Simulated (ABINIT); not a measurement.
# Bands of LiCl along high-symmetry lines

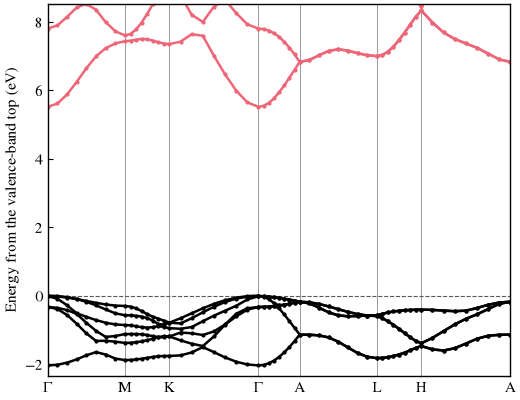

LiCl in the hexagonal space group P6₃mc, with a = 3.925 Å and c = 6.357 Å. The bands below were taken from an LDA calculation by ABINIT (a plane-wave cutoff of 898 eV). Dots are the computed points. Zero is the top of the valence band.

Both band edges lie at Γ on this path. The gap is 5.52 eV and direct on this path, to within 0.01 eV. The top valence bands (6 of them) reach down to −2.0 eV. LDA as a rule gives too small a gap, so the measured one is probably larger. LiCl normally takes another structure (Fm3̄m).

Measured cost of this study's runs, whether or not they are used above (ABINIT, LDA, LiCl, 4 atoms, cutoff 33 Ha), all on 4 MPI ranks of Arm Neoverse N1, shared host:

| run | k-mesh | wall time |
| --- | --- | --- |
| SCF | 6×6×4 | 27 s |
| bands | – | 50 s |

Each time is that of one step. Some steps read the files of earlier runs, which need not all be listed here.
